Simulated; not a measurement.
## Single-point calculation, with input and output: AlSi

- system: AlSi (interface cell, 12 atoms in the cell)
- method: DFT, r2SCAN, plane waves, PAW, no spin polarisation

The structure derives from a Materials Project entry. Some settings of this run were made unusual or wrong on purpose.

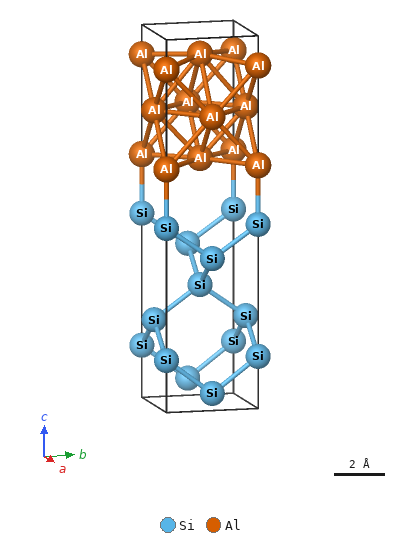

Fig. 1: The structure as given in the input (ball-and-stick view of the cell of the calculation, seen slightly off an axis).

**What the run reported**

- outcome: converged
- electrons treated: 42
- free energy: −7011.8643 eV
- Fermi energy: 8.459 eV
- gap on the k-point mesh: none (metallic)
- largest force (length of the vector): 4.025 eV/Å
- hardware: 8 threads of Arm Neoverse N1, 98 GiB of memory available, shared host
- wall time: 0.85 s (CPU time 4.1 s)
- peak memory: 0.28 GiB

**What went wrong**

The input was spoiled on purpose: a cutoff far too low (`basis.ecutwfc`). The plane-wave basis is far from complete, so energies, forces and above all the stress are wrong. The program still converged, but the numbers can't be taken as results for the intended system. Warnings of the run: the cutoff is below the recommended one; the structure was made exactly symmetric.

**Input file**
```yaml
crystal:
  lattice:
    - [3.8492788677, 0.0, 0.0]
    - [0.0, 3.8492788677, 0.0]
    - [0.0, 0.0, 15.3370893119]
  atoms:
    - { symbol: Si, position: [5.05255e-05, 0.5, 0.0460086227] }
    - { symbol: Si, position: [4.7851e-05, 0.0, 0.1398893598] }
    - { symbol: Si, position: [-0.4999527349, 0.0, 0.2287522679] }
    - { symbol: Si, position: [-0.4999555088, -0.5, 0.3174337069] }
    - { symbol: Si, position: [-0.9999560601, -0.5, 0.4078278166] }
    - { symbol: Si, position: [-0.9999512672, -1.0, 0.4941400699] }
    - { symbol: Al, position: [-0.9999449042, -1.0, 0.6526600391] }
    - { symbol: Al, position: [-0.4999445966, -0.5, 0.6572923157] }
    - { symbol: Al, position: [-1.4999463106, -1.0, 0.7904390176] }
    - { symbol: Al, position: [-0.9999445316, -0.5, 0.7879679176] }
    - { symbol: Al, position: [-1.9999472273, -1.0, 0.9202499767] }
    - { symbol: Al, position: [-1.4999484101, -0.5, 0.9365296668] }
basis:
  ecutwfc: "20 eV"
kpoints:
  mp_grid: { grid: [9, 9, 2] }
hamiltonian:
  xc: r2scan
scf:
  occupations: { method: gaussian, width: 0.1 }
  max_iter: 50
output:
  forces: true
  eigenvalues: true
  stress: true
```

Launched with:
```bash
dft run input.yaml --threads 8 --pin off --max-ram 20480MiB --backend cpu --events-out ev --progress --plain --runs-dir out
```

**The program's output**
```
Warning: the atoms were moved onto the symmetric positions of the space group found under crystal.symmetry.tolerance 1.0e-5 (fractional; no operation is sought that the atoms, as they stand in a round, miss by more than twice it, and no atom is moved by as much as it), and the run uses the moved positions. Before a round's move an operation carried an atom to 5.10e-5 Å from where it should land, the largest such distance. Atom 4 (counting from 0) moved farthest, by 2.55e-5 Å; the longest move in fractions of the cell, of whichever atom, is 0.66 of the tolerance, in 1 round. To run the atoms as typed, lower crystal.symmetry.tolerance until the operations that they miss are no longer found, or set crystal.symmetry.detect: false (a key that needs symmetry detection or time reversal refuses this as the deck is read). The positions used, in the order of the run's atom list: position: [5.056875833332711e-5, 0.5, 0.0460086227]; position: [5.056875833332711e-5, 0.0, 0.1398893598]; position: [-0.49994943124166674, 0.0, 0.2287522679]; position: [-0.49994943124166663, -0.5, 0.3174337069]; position: [-0.9999494312416667, -0.5, 0.4078278166]; position: [-0.9999494312416667, -1.0, 0.4941400699]; position: [-0.9999494312416667, -1.0, 0.6526600391]; position: [-0.4999494312416667, -0.5, 0.6572923157]; position: [-1.4999494312416666, -1.0, 0.7904390176]; position: [-0.9999494312416667, -0.5, 0.7879679176]; position: [-1.9999494312416666, -1.0, 0.9202499767]; position: [-1.4999494312416666, -0.5, 0.9365296668];
Warning: basis.ecutwfc = 20 eV is below the records' recommended 500 eV, and the density's cutoff is lower with it unless basis.ecutrho_ratio is high enough to keep the records' density cutoff: compare with a run at a higher cutoff
Engine: dft, aarch64-unknown-linux-gnu
Pseudopotentials: kind: paw
Pseudopotential: Si, paw, valence charge 4, recommended cutoff 500 eV (meta_gga), Si.paw
Pseudopotential: Al, paw, valence charge 3, recommended cutoff 500 eV (meta_gga), Al.paw
Functional definition: r2SCAN
  parameter k0 = 0.174
  parameter k1 = 0.065
  parameter a1 = 4.9479
  exchange = r2scan_x(k0 = k0, k1 = k1, a1 = a1)
  correlation = r2scan_c
Crystal: 12 atoms, lattice volume = 227.249 Å³
Basis set: ecut = 20 eV, 39 PW (Γ), exchange–correlation on 32×32×96 points (64 copies of the dense FFT grid, shifted against one another)
Bands: 33, of which v1, the nominal top of the filled ones, is band 21 counted from 1 (20 counted from 0)
Symmetry: 4 space group operations
Space group: Pmm2 (ITA 25), of the structure as read, at distance tolerance 6.1e-5 Å
k-points: 50 of 162
Non-local potential: Si, projectors of the file, l = 0: 2, l = 1: 2, l = 2: 2
Non-local potential: Al, projectors of the file, l = 0: 2, l = 1: 2, l = 2: 1
PAW form: soft (Blöchl's): semilocal exchange-correlation on the pseudo side does not see the compensation charge
PAW frozen core: Si, regenerated for the run's functional (the file was generated under x = pbe(κ = 0.804, μ = 0.2195149727645171), c = pbe(β = 0.06672455060314922))
PAW frozen core: Al, regenerated for the run's functional (the file was generated under x = pbe(κ = 0.804, μ = 0.2195149727645171), c = pbe(β = 0.06672455060314922))
PAW one-centre angular grid: Si, 302 points (default); XC on 160 Gauss nodes
PAW one-centre angular grid: Al, 302 points (default); XC on 160 Gauss nodes
Initial density: superposition of atomic densities (neutral atoms: chi_scale 0, normalization atom), corrected by the library's trained network
Initial wavefunctions: pseudopotential atomic-orbital guess
Functional: x = r2scan, c = r2scan; τ floored in thin density (d = 2e-4 eV/Å³)
SCF iter   1: F=—  HF=-7016.545726 eV  |F-HF|=—  |Δ(HF+E_count)|=         —  Δρ=5.66e-2  dr2=1.57e1  dr2_τ=5.79e-2  ethr=1.77e-3  ⟨swp⟩=1.0  Hψ=2329  notcnv=0
preconditioner: auto → Kerker (q_TF=auto, 2.059 Å⁻¹)  [metal: Δε(μ)=0.024 eV  Ē_g=8.514 eV  σ=0.100 eV  W_gap=0.14  n_scr=38 (ndim 8)  ℏωp=16.0 eV  f_vac=0.008  D(μ)=2.73/eV (n_scr^D=6)]
SCF iter   2: F=—  HF=-7014.489765 eV  |F-HF|=—  |Δ(HF+E_count)|=    2.06e0  Δρ=3.90e-2  dr2=7.22e0  dr2_τ=4.81e-3  ethr=1.77e-3  ⟨swp⟩=1.3  Hψ=2084  notcnv=0  defer=9
SCF iter   3: F=—  HF=-7011.955474 eV  |F-HF|=—  |Δ(HF+E_count)|=    2.53e0  Δρ=6.66e-3  dr2=2.94e-1  dr2_τ=5.36e-4  ethr=1.77e-3  ⟨swp⟩=2.1  Hψ=2805  notcnv=0  defer=9
SCF iter   4: F=—  HF=-7011.864599 eV  |F-HF|=—  |Δ(HF+E_count)|=   9.09e-2  Δρ=1.40e-3  dr2=1.25e-2  dr2_τ=3.19e-5  ethr=6.99e-4  ⟨swp⟩=1.2  Hψ=2047  notcnv=0  defer=156
SCF iter   5: F=—  HF=-7011.864403 eV  |F-HF|=—  |Δ(HF+E_count)|=   1.96e-4  Δρ=2.72e-4  dr2=1.30e-3  dr2_τ=6.35e-7  ethr=2.97e-5  ⟨swp⟩=1.5  Hψ=1740  notcnv=0  defer=156
SCF iter   6: F=—  HF=-7011.864277 eV  |F-HF|=—  |Δ(HF+E_count)|=   1.26e-4  Δρ=7.84e-5  dr2=9.64e-5  dr2_τ=5.63e-8  ethr=3.10e-6  ⟨swp⟩=1.7  Hψ=1725  notcnv=0  defer=156
SCF iter   7: F=—  HF=-7011.864267 eV  |F-HF|=—  |Δ(HF+E_count)|=   9.85e-6  Δρ=1.61e-5  dr2=2.70e-6  dr2_τ=2.50e-9  ethr=2.29e-7  ⟨swp⟩=1.8  Hψ=1795  notcnv=0  defer=156
SCF iter   8: F=—  HF=-7011.864267 eV  |F-HF|=—  |Δ(HF+E_count)|=   6.32e-7  Δρ=4.95e-6  dr2=1.83e-7  dr2_τ=1.20e-10  ethr=6.42e-9  ⟨swp⟩=2.1  Hψ=2140  notcnv=0  defer=156
SCF iter   9: F=-7011.864267 eV  HF=-7011.864267 eV  |F-HF|=8.11e-9  |Δ(HF+E_count)|=   5.15e-8  Δρ=1.02e-6  dr2=1.16e-8  dr2_τ=5.82e-12  ethr=2.38e-10  ⟨swp⟩=7.8  Hψ=6034  notcnv=0
SCF 1 converged in 9 iterations: F = -7011.864267 eV  dr2 = 1.16e-8
  greatest PAW one-centre occupation: 0.625 electrons in one spin orbital (limit 2), on the Si atom at site 1 (counted from 0), in its partial waves of l = 0
SCF converged after 9 iterations
Free energy (F): -7011.864267 eV
Harris-Foulkes:  -7011.864267 eV  (|F-HF|=8.11e-9)
Internal energy: -7011.844989 eV  (E = F + TS)
E sigma→0 (E₀):  -7011.854628 eV
Entropy (-TS):   -0.019277 eV (-1.606 meV/atom)
Fermi energy:    8.459452 eV
--- Per-component energies (eV) ---
  E_band       = 99.914210
  E_kinetic    = 338.946832
  E_local      = -46.732105  (includes V_loc(G=0)·N_el)
  E_nonlocal   = 216.877531
  E_hartree    = 34.760724
  E_xc         = -507.830795
  E_vxc        = -456.944314  (∫ρ·V_xc dr)
  E_paw        = -5962.338894  (= ΣΔE_a)
  E_vpaw       = -41.901875  (= ΣTr[D̂ρ^β])
  E_aug_tail   = 1.838267  (compensation charges beyond the density's cutoff)
  E_vtau       = 18.308250  (kinetic-family band-sum trace: ∫τ·v_τ [+ j·A + Jᵃ·Aᵃ] dr)
  E_ewald      = -1086.547302
  E_core_change = -0.819246  (= ΣΔE_core)
  E_smearing   = -0.019277  (= −TS)
  E_closure    = -0.000000  (closes the sum)
  Σ components = -7011.864267   (vs F -7011.864267, Δ=0.00e0)
--- Forces (eV/Å), atoms counted from 1 ---
  atom   1  Si     0.00000000     0.00000000     0.94417269
  atom   2  Si    -0.00000000     0.00000000    -0.30821702
  atom   3  Si     0.00000000     0.00000000     0.36645711
  atom   4  Si    -0.00000000     0.00000000    -0.20149186
  atom   5  Si    -0.00000000     0.00000000    -1.77403773
  atom   6  Si     0.00000000     0.00000000     2.51081199
  atom   7  Al     0.00000000     0.00000000     0.80826695
  atom   8  Al    -0.00000000     0.00000000    -4.02541376
  atom   9  Al     0.00000000     0.00000000     0.71172647
  atom  10  Al     0.00000000     0.00000000     0.90166910
  atom  11  Al     0.00000000     0.00000000     1.27955755
  atom  12  Al    -0.00000000     0.00000000    -1.22060692
  max |Σ_I F_I| component: 7.11e-3 eV/Å
--- Stress (GPa, compression-positive) ---
      -10.427102       0.000000      -0.000000
        0.000000       1.637087       0.000000
       -0.000000       0.000000      -0.091089
  P = ⅓ Tr σ = -2.9604 GPa (-29.604 kbar)
--- Band table (eV; the first three rows and the last of 50) ---
  k-point 0: bands = ["-6.7424", "-5.3275", "-4.3608", "-3.3110", "-2.3457", "-0.1457", "0.7272", "4.2230", "4.4894", "5.5376", "5.5660", "5.8919", "5.9011", "6.5775", "6.6306", "7.8142", "7.8976", "7.9086", "8.2040", "8.9169", "9.0381", "9.2001", "9.3777", "9.6970", "9.8679", "10.1094", "10.9492", "11.2936", "11.3742", "11.4522", "12.2510", "12.2788", "12.8859"]
  k-point 1: bands = ["-7.0049", "-5.6950", "-4.1842", "-3.7870", "-1.7613", "-1.0774", "1.7810", "2.5663", "5.4727", "5.5904", "5.6210", "5.7557", "5.7648", "6.7996", "6.8556", "7.3829", "7.4779", "7.5032", "7.6305", "8.5051", "9.0178", "9.4776", "9.5243", "9.6218", "9.7503", "9.8722", "10.3961", "10.3966", "10.5972", "11.9331", "12.9631", "13.6566", "13.6611"]
  k-point 2: bands = ["-6.7457", "-5.4088", "-4.2933", "-3.2277", "-2.3102", "-0.1763", "0.4913", "3.4491", "3.8277", "4.4751", "5.1050", "5.3885", "5.6395", "5.7711", "5.8784", "6.1810", "6.8222", "7.2523", "7.9100", "8.3890", "8.7599", "9.4297", "9.8943", "9.9966", "10.1133", "10.1835", "10.2229", "11.0371", "11.0758", "11.1991", "11.7765", "12.0631", "13.1890"]
  k-point 49: bands = ["-3.0404", "-2.7898", "-2.3799", "-2.0198", "-1.7011", "-1.4842", "0.5631", "1.5949", "1.9386", "2.2502", "2.8140", "3.0505", "3.3587", "3.8483", "4.1542", "4.3007", "4.4694", "4.8061", "5.7689", "6.3929", "6.7683", "7.2511", "8.4118", "8.7956", "9.2137", "9.7558", "10.7103", "11.0248", "11.3009", "11.8928", "12.2861", "13.5983", "14.2765"]
```
